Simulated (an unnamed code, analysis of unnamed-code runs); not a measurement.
# Charge state −1 of C_N in AlN (P6_3mc)

One charge state (−1) of a substitutional impurity in AlN (P6_3mc), run in a cell of 72 host atoms with 1 N taken out and 1 C put in.

Program: the unnamed code. Level of theory: plane-wave PAW DFT, LDA; relaxation and single points of a defect supercell at fixed charge in a uniform background. Results are calculated unless marked as measured.

## Step 1: Starting point

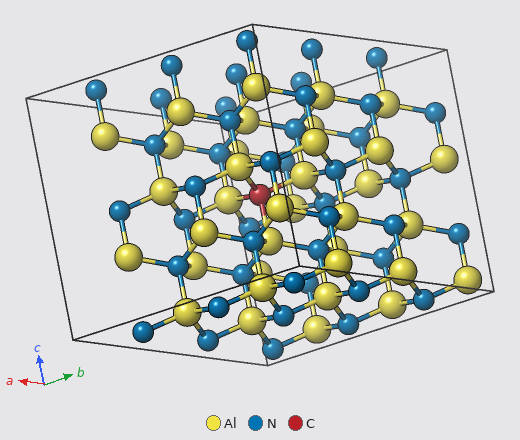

The cell as given, from a free direction (aluminium yellow, nitrogen blue, carbon red). Some periodic images of atoms are drawn too.

The cell holds 72 atoms: 36 Al, 35 N and 1 C. Its edges and angles: a = 9.266 Å, b = 9.266 Å, c = 9.887 Å, α = 90.0°, β = 90.0°, γ = 120.0°. It derives from AlN (space group P6_3mc). Nearest the centre at fractional (0.222, 0.444, 0.439): C12 at 0.00 Å, Al34 at 1.88 Å, Al2 at 1.88 Å, Al10 at 1.88 Å, Al9 at 1.89 Å, N35 at 3.05 Å, N3 at 3.05 Å, N39 at 3.05 Å. The cell carries charge −1.

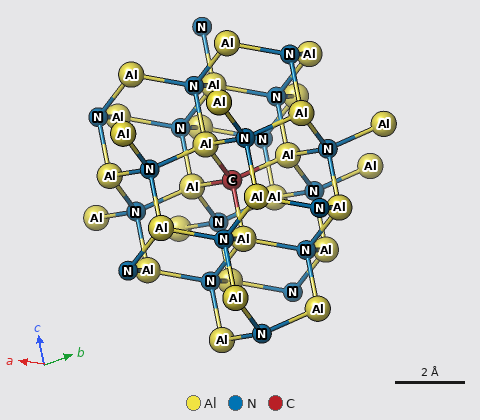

The atoms within 5 Å of the centre.

Coordinates:

```xyz
72
Lattice="9.2663 0.0000 0.0000 -4.6332 8.0249 0.0000 0.0000 0.0000 9.8865" Properties=species:S:1:pos:R:3 pbc="T T T"
Al    1.5444    0.8917    2.4568
Al    0.0000    1.7833    4.9285
N     0.0000    1.7833    1.8735
N     1.5444    0.8917    4.3451
Al    1.5444    0.8917    7.4001
Al    0.0000    1.7833    9.8718
N     0.0000    1.7833    6.8167
N     1.5444    0.8917    9.2884
Al    0.0000    3.5666    2.4568
Al   -1.5444    4.4583    4.9285
N    -1.5444    4.4583    1.8735
C     0.0000    3.5666    4.3451
Al    0.0000    3.5666    7.4001
Al   -1.5444    4.4583    9.8718
N    -1.5444    4.4583    6.8167
N     0.0000    3.5666    9.2884
Al   -1.5444    6.2416    2.4568
Al   -3.0888    7.1332    4.9285
N    -3.0888    7.1332    1.8735
N    -1.5444    6.2416    4.3451
Al   -1.5444    6.2416    7.4001
Al   -3.0888    7.1332    9.8718
N    -3.0888    7.1332    6.8167
N    -1.5444    6.2416    9.2884
Al    4.6332    0.8917    2.4568
Al    3.0888    1.7833    4.9285
N     3.0888    1.7833    1.8735
N     4.6332    0.8917    4.3451
Al    4.6332    0.8917    7.4001
Al    3.0888    1.7833    9.8718
N     3.0888    1.7833    6.8167
N     4.6332    0.8917    9.2884
Al    3.0888    3.5666    2.4568
Al    1.5444    4.4583    4.9285
N     1.5444    4.4583    1.8735
N     3.0888    3.5666    4.3451
Al    3.0888    3.5666    7.4001
Al    1.5444    4.4583    9.8718
N     1.5444    4.4583    6.8167
N     3.0888    3.5666    9.2884
Al    1.5444    6.2416    2.4568
Al    0.0000    7.1332    4.9285
N     0.0000    7.1332    1.8735
N     1.5444    6.2416    4.3451
Al    1.5444    6.2416    7.4001
Al    0.0000    7.1332    9.8718
N     0.0000    7.1332    6.8167
N     1.5444    6.2416    9.2884
Al    7.7219    0.8917    2.4568
Al    6.1775    1.7833    4.9285
N     6.1775    1.7833    1.8735
N     7.7219    0.8917    4.3451
Al    7.7219    0.8917    7.4001
Al    6.1775    1.7833    9.8718
N     6.1775    1.7833    6.8167
N     7.7219    0.8917    9.2884
Al    6.1775    3.5666    2.4568
Al    4.6332    4.4583    4.9285
N     4.6332    4.4583    1.8735
N     6.1775    3.5666    4.3451
Al    6.1775    3.5666    7.4001
Al    4.6332    4.4583    9.8718
N     4.6332    4.4583    6.8167
N     6.1775    3.5666    9.2884
Al    4.6332    6.2416    2.4568
Al    3.0888    7.1332    4.9285
N     3.0888    7.1332    1.8735
N     4.6332    6.2416    4.3451
Al    4.6332    6.2416    7.4001
Al    3.0888    7.1332    9.8718
N     3.0888    7.1332    6.8167
N     4.6332    6.2416    9.2884
```

Known beforehand: the electronic dielectric constant, (4.50, 4.50, 4.73), and the static one, (8.21, 8.21, 9.77), from a response run on this crystal (DFPT, PBEsol) at that run's own cell.

The cell's shortest repeat is 9.3 Å.

## Step 2: Relaxing the atoms, LDA

Each atom starts 0.05 Å or so off its site in a random direction: a symmetric start keeps its symmetry, and would miss off-centre moves and Jahn–Teller distortions. Forces are taken at the zone centre alone. The cell holds 1 electron more than the neutral one, with a uniform background that keeps it neutral on the whole.

Input file qm1.relax_smeared/input.yaml:

```yaml
crystal:
  lattice:
    - [3.08877114, 0.0, 0.0]
    - [-1.54438557, 2.67495427, 0.0]
    - [0.0, 0.0, 4.94327145]
  atoms:
    - { symbol: Al, position: [0.66666667, 0.33333333, 0.49700755] }
    - { symbol: Al, position: [0.33333333, 0.66666667, 0.99700755] }
    - { symbol: "N", position: [0.33333333, 0.66666667, 0.37899245] }
    - { symbol: "N", position: [0.66666667, 0.33333333, 0.87899245] }
  supercell: [3, 3, 2]
  defects: [{ substitution: { at: 11, symbol: C } }]
total_charge: -1
basis:
  ecutwfc: 420
  xc_grid: 2
hamiltonian:
  xc: lda
kpoints:
  mp_grid: { grid: [1, 1, 1] }
scf:
  occupations: { method: fermi_dirac, width: 0.01 }
  max_iter: 80
output:
  forces: true
  charged_corrections: { epsilon: [4.5, 4.5, 4.73], static_epsilon: [8.21, 8.21, 9.77] }
relax:
  f_tol: 0.01
  max_steps: 80
  random_displacement: { amplitude: 0.05, seed: 8 }
checkpoint:
  write: "../qm1.relax_smeared.run"
  compress: false
  write_wavefunctions: true
  write_every: 100000
```

Started as:

```
$ dft run input.yaml --threads 4 --pin off --max-ram 7536MiB --backend cpu --events-out ev --progress --plain --runs-dir out
```

Numbers of over 12 decimals in the logs are rounded to 6 here.

Output:

```text
[... repeated set-up lines and file paths are left out, and long positions are rounded to six places ...]
Engine: dft, x86_64-unknown-linux-gnu
Pseudopotentials: kind: paw
Pseudopotential: Al, paw, valence charge 3, recommended cutoff 420 eV (normal), Al.paw
Pseudopotential: N, paw, valence charge 5, recommended cutoff 420 eV (normal), N.paw
Pseudopotential: C, paw, valence charge 4, recommended cutoff 420 eV (normal), C.paw
Functional definition: SPW92
  exchange = slater_x
  correlation = pw_c
Crystal: 72 atoms, lattice volume = 735.172 Å³
Basis set: ecut = 420 eV, 14445 PW (Γ), exchange–correlation on 128×128×144 points (8 copies of the dense FFT grid, shifted against one another)
Bands: 216, of which v1, the nominal top of the filled ones, is band 144 counted from 1 (143 counted from 0)
Symmetry: 1 space group operations
k-points: 1
Non-local potential: Al, projectors of the file, l = 0: 2, l = 1: 2, l = 2: 1
Non-local potential: N, projectors of the file, l = 0: 2, l = 1: 2, l = 2: 1
Non-local potential: C, projectors of the file, l = 0: 2, l = 1: 2, l = 2: 1
PAW form: soft (Blöchl's): semilocal exchange-correlation on the pseudo side does not see the compensation charge
PAW frozen core: Al, regenerated for the run's functional, and the local potential with it (the file was generated under x = pbe(κ = 0.804, μ = 0.219515), c = pbe(β = 0.066725))
PAW frozen core: N, regenerated for the run's functional, and the local potential with it (the file was generated under x = pbe(κ = 0.804, μ = 0.219515), c = pbe(β = 0.066725))
PAW frozen core: C, regenerated for the run's functional, and the local potential with it (the file was generated under x = pbe(κ = 0.804, μ = 0.219515), c = pbe(β = 0.066725))
PAW one-centre angular grid: Al, 110 points (default); XC on 64 Gauss nodes
PAW one-centre angular grid: N, 110 points (default); XC on 64 Gauss nodes
PAW one-centre angular grid: C, 110 points (default); XC on 64 Gauss nodes
Initial density: superposition of atomic densities (neutral atoms scaled as one to the charged cell's electrons: chi_scale 0, normalization atom), corrected by the library's trained network
Initial wavefunctions: pseudopotential atomic-orbital guess
Functional: x = slater, c = lda
SCF iter   1: F=—  HF=-31885.661586 eV  |F-HF|=—  |Δ(HF+E_count)|=         —  Δρ=1.02e-2  dr2=9.64e-1  ethr=1.77e-3  ⟨swp⟩=6.0  Hψ=993  notcnv=0  defer=35
preconditioner: auto → Resta (q_TF=auto, 2.334 Å⁻¹)  ε∞=4.2  [insulator: Δε(μ)=3.405 eV  Ē_g=12.943 eV  σ=0.010 eV  W_gap=1.00  n_scr=144 (ndim 8)  ℏωp=23.2 eV  f_vac=0.000  D(μ)=0.00/eV (n_scr^D=0)  ε∞_Penn≈4.2]
SCF iter   2: F=—  HF=-31885.379239 eV  |F-HF|=—  |Δ(HF+E_count)|=   2.82e-1  Δρ=3.20e-3  dr2=6.44e-2  ethr=3.35e-4  ⟨swp⟩=2.0  Hψ=323  notcnv=0  defer=67
SCF iter   3: F=—  HF=-31885.361037 eV  |F-HF|=—  |Δ(HF+E_count)|=   1.82e-2  Δρ=1.41e-3  dr2=1.40e-2  ethr=2.24e-5  ⟨swp⟩=2.0  Hψ=263  notcnv=0  defer=67
SCF iter   4: F=—  HF=-31885.355539 eV  |F-HF|=—  |Δ(HF+E_count)|=   5.50e-3  Δρ=2.11e-4  dr2=3.59e-4  ethr=4.86e-6  ⟨swp⟩=2.0  Hψ=263  notcnv=0  defer=67
SCF iter   5: F=—  HF=-31885.356096 eV  |F-HF|=—  |Δ(HF+E_count)|=   5.58e-4  Δρ=1.11e-4  dr2=1.05e-4  ethr=1.25e-7  ⟨swp⟩=2.0  Hψ=358  notcnv=0  defer=67
SCF iter   6: F=—  HF=-31885.356070 eV  |F-HF|=—  |Δ(HF+E_count)|=   2.64e-5  Δρ=2.33e-5  dr2=3.82e-6  ethr=3.65e-8  ⟨swp⟩=2.0  Hψ=292  notcnv=0  defer=67
SCF iter   7: F=-31885.356069 eV  HF=-31885.356069 eV  |F-HF|=4.28e-7  |Δ(HF+E_count)|=   6.46e-7  Δρ=9.56e-6  dr2=6.34e-7  ethr=8.68e-10  ⟨swp⟩=4.0  Hψ=509  notcnv=0
SCF 1 converged in 7 iterations: F = -31885.356069 eV  dr2 = 6.34e-7
  greatest PAW one-centre occupation: 0.783 electrons in one spin orbital (limit 2), on the N atom at site 35 (counted from 0), in its partial waves of l = 0
relax step   1: F+E_penalty+E_count = -31885.35606895 eV  Δ(F+E_penalty+E_count) = +0.000e0 eV  max|allowed force component| = 2.288e0 eV/Å  Δτ_max = 0.0000 Å  (7 SCF iters, dr2 threshold 2.50e-6 eV, accepted)
[... the SCF cycles and remarks between the steps are left out from here to the last step ...]
relax step   2: F+E_penalty+E_count = -31886.81809375 eV  Δ(F+E_penalty+E_count) = -1.462e0 eV  max|allowed force component| = 1.206e0 eV/Å  Δτ_max = 0.0637 Å  (6 SCF iters, dr2 threshold 1.00e-4 eV, accepted)
relax step   3: F+E_penalty+E_count = -31887.44936622 eV  Δ(F+E_penalty+E_count) = -6.313e-1 eV  max|allowed force component| = 8.094e-2 eV/Å  Δτ_max = 0.0448 Å  (5 SCF iters, dr2 threshold 9.09e-5 eV, accepted)
relax step   4: F+E_penalty+E_count = -31887.45075030 eV  Δ(F+E_penalty+E_count) = -1.384e-3 eV  max|allowed force component| = 1.618e-2 eV/Å  Δτ_max = 0.0038 Å  (5 SCF iters, dr2 threshold 4.09e-7 eV, accepted)
SCF iter   1: F=—  HF=-31887.450769 eV  |F-HF|=—  |Δ(HF+E_count)|=         —  Δρ=3.64e-5  dr2=1.14e-5  ethr=2.50e-8  ⟨swp⟩=4.0  Hψ=496  notcnv=0  defer=64
SCF iter   2: F=—  HF=-31887.450766 eV  |F-HF|=—  |Δ(HF+E_count)|=   3.27e-6  Δρ=1.37e-5  dr2=1.64e-6  ethr=3.96e-9  ⟨swp⟩=2.0  Hψ=358  notcnv=0  defer=64
SCF iter   3: F=—  HF=-31887.450765 eV  |F-HF|=—  |Δ(HF+E_count)|=   5.44e-7  Δρ=5.12e-6  dr2=1.82e-7  ethr=5.69e-10  ⟨swp⟩=2.0  Hψ=261  notcnv=0  defer=64
SCF iter   4: F=-31887.450765 eV  HF=-31887.450765 eV  |F-HF|=5.77e-9  |Δ(HF+E_count)|=   4.97e-8  Δρ=1.32e-6  dr2=1.27e-8  ethr=3.47e-11  ⟨swp⟩=4.0  Hψ=511  notcnv=0
SCF 5 converged in 4 iterations: F = -31887.450765 eV  dr2 = 1.27e-8
relax step   5: F+E_penalty+E_count = -31887.45076544 eV  Δ(F+E_penalty+E_count) = -1.514e-5 eV  max|allowed force component| = 5.352e-4 eV/Å  Δτ_max = 0.0005 Å  (4 SCF iters, accepted)
NSCF: frozen V_eff on 1 k-points
the band table was solved once a step of the walk had ended and its energy, with any forces and stress, was formed, with the checks that follow a solve (1090 applications of the Hamiltonian). They found nothing against the state; [...]
SCF converged after 4 iterations
Free energy (F): -31887.450765 eV
Harris-Foulkes:  -31887.450765 eV  (|F-HF|=5.77e-9)
Internal energy: -31887.450765 eV  (E = F + TS)
E sigma→0 (E₀):  -31887.450765 eV
Fermi energy:    9.787151 eV
--- Per-component energies (eV) ---
  E_band       = 560.870636
  E_kinetic    = 5744.931193
  E_local      = -7929.416138  (includes V_loc(G=0)·N_el)
  E_nonlocal   = 2056.738236
  E_hartree    = 2727.083434
  E_xc         = -3630.189103
  E_vxc        = -3882.710912  (∫ρ·V_xc dr)
  E_paw        = -20213.050136  (= ΣΔE_a)
  E_vpaw       = -882.841961  (= ΣTr[D̂ρ^β])
  E_aug_tail   = 0.003224  (compensation charges beyond the density's cutoff)
  E_ewald      = -10648.421644
  E_core_change = 4.870169  (= ΣΔE_core)
  E_smearing   = -0.000000  (= −TS)
  E_closure    = 0.000000  (closes the sum)
  E_deformation_potential = -17.584710  (in the stress; not in F)
  Σ components = -31887.450765   (vs F -31887.450765, Δ=0.00e0)
--- Forces (eV/Å), atoms counted from 1 ---
  atom   1  Al    -0.00002325     0.00017429     0.00004975
  atom   2  Al     0.00000173     0.00016982     0.00018943
  atom   3  N      0.00002143    -0.00026099    -0.00049377
  [... 3 atoms left out ...]
  atom   7  N      0.00000824     0.00000330     0.00001798
  [... 1 atom left out ...]
  atom   9  Al     0.00010752     0.00000772     0.00008833
  atom  10  Al     0.00013249    -0.00006997     0.00024137
  atom  11  N     -0.00021615     0.00012155    -0.00046875
  atom  12  C     -0.00000168    -0.00009287    -0.00047066
  [... 21 atoms left out ...]
  atom  34  Al    -0.00010266    -0.00010154     0.00019357
  atom  35  N      0.00022302     0.00010687    -0.00053525
  [... 3 atoms left out ...]
  atom  39  N      0.00002678     0.00001874     0.00004745
  [... 33 atoms left out ...]
  max |Σ_I F_I| component: 6.74e-6 eV/Å
--- Charged-cell corrections in eV (Makov–Payne, q = -1.000 e, ε = [8.210, 8.210, 9.770]) ---
  F (periodic)     = -31887.450765  (uncorrected; the corrections below are reported, never added to it)
  E_corr1          = +0.262068  (monopole, q²α_M/2ε̄L, of the cell on which ε is isotropic)
  F Makov-Payne    = -31887.188697  (F + E_corr1; no measured alignment; for a localised charge, not one spread in a band: unchecked)
  no potential alignment in this run, which stands beside a crystal: run the host's input off dft write-host-input, and read the two finished runs by dft place-levels (neither reads a slab, a wire or a sheet, whose cell leaves a vacuum)
--- Band table (eV) ---
  k-point 0: bands = ["-8.0495", "-7.1349", "-7.0894", "-6.8123", [... 208 left out ...] "17.5423", "17.5423", "17.8529", "18.1634"]
--- Relaxed structure (5 steps of the walk, 5 accepted, 0 SCFs on fresh bases) ---
  F+E_penalty+E_count = -31887.45076544 eV   max|allowed force component| = 5.352e-4 eV/Å
  atoms:
    - { symbol: Al, position: [0.220922, 0.111994, 0.248457] }
    - { symbol: Al, position: [0.110563, 0.222227, 0.498696] }
    - { symbol: N, position: [0.110027, 0.221156, 0.185494] }
    [... 3 atoms left out ...]
    - { symbol: N, position: [0.108592, 0.218285, 0.692567] }
    [... 1 atom left out ...]
    - { symbol: Al, position: [0.221828, 0.444757, 0.250264] }
    - { symbol: Al, position: [0.110563, 0.556023, 0.498695] }
    - { symbol: N, position: [0.110027, 0.556559, 0.185494] }
    - { symbol: C, position: [0.221829, 0.444758, 0.442731] }
    [... 21 atoms left out ...]
    - { symbol: Al, position: [0.444360, 0.556023, 0.498696] }
    - { symbol: N, position: [0.445430, 0.556558, 0.185495] }
    [... 3 atoms left out ...]
    - { symbol: N, position: [0.448301, 0.557993, 0.692567] }
    [... 33 atoms left out ...]
```

The job ended after 7.7 s (4 threads of Intel Xeon 6975P-C (Granite Rapids), shared host; peak memory 0.84 GiB).

Relaxation path:

```csv
step,energy less that of the first step (eV),largest force component (eV/Å)
1,0.0000,2.2875
2,-1.4620,1.2058
3,-2.0933,0.0809
4,-2.0947,0.0162
5,-2.0947,0.0005
```

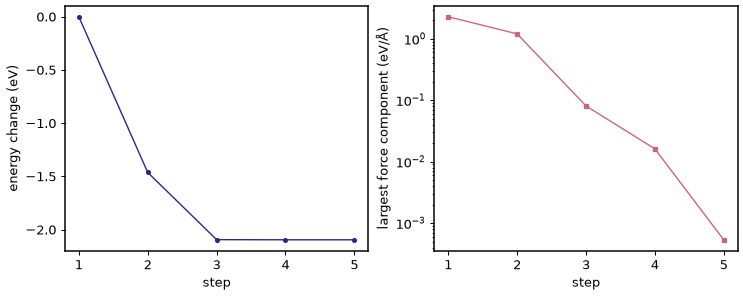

Energy and largest force along the relaxation.

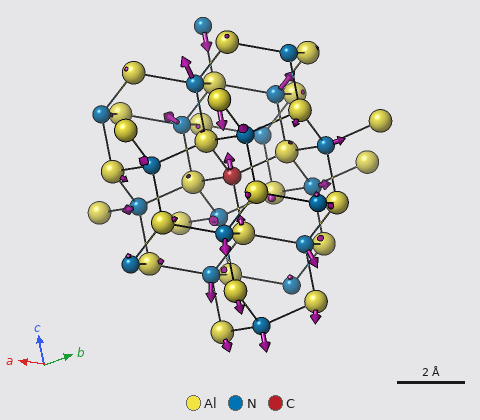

Displacements in the relaxation from the typed sites near the centre, exaggerated, the mean shift taken out; the longest in the cell stands for 0.08 Å.

The atoms that moved most (Å, from the sites as typed, ahead of the random displacement, the mean shift of all atoms taken out):

```csv
atom,dx,dy,dz,length
Al13,0.000,0.000,-0.079,0.079
N39,0.030,0.017,0.033,0.047
N7,0.000,-0.034,0.033,0.047
N15,-0.030,0.017,0.033,0.047
N16,0.000,0.000,-0.041,0.041
N11,-0.010,0.006,-0.037,0.039
N3,0.000,-0.011,-0.037,0.039
N35,0.010,0.006,-0.037,0.039
```

The largest force component ends at 0.0005 eV/Å, within the tolerance of 0.01 eV/Å. The energy fell by 2.09 eV, counted from the randomly displaced start.

Neighbours of C12 at the end:

```csv
atom,distance (Å)
Al10,1.870
Al34,1.870
Al2,1.870
Al9,1.903
Al13,2.942
N15,3.067
N39,3.067
N7,3.067
N35,3.112
N11,3.112
N3,3.112
N44,3.113
N60,3.113
N20,3.113
N4,3.113
N36,3.113
```

(Continued in part 2 of 2.)

[Logs are printed without paths, hosts, clocks, repeated set-up lines and the standing remarks that a program may print on its own settings, such as how far it seeks lower states.]

[Hosts, paths, dates, database ids (printed as entryN), source tags and the programs' standing remarks are cut or masked in the printed files.]

[A defect's name tells the site on which it was built; relaxed atoms can leave that site.]

[For some hosts the program warned that the k-mesh of the response run may be too coarse for force constants and the static dielectric constant; such warnings are not shown here.]
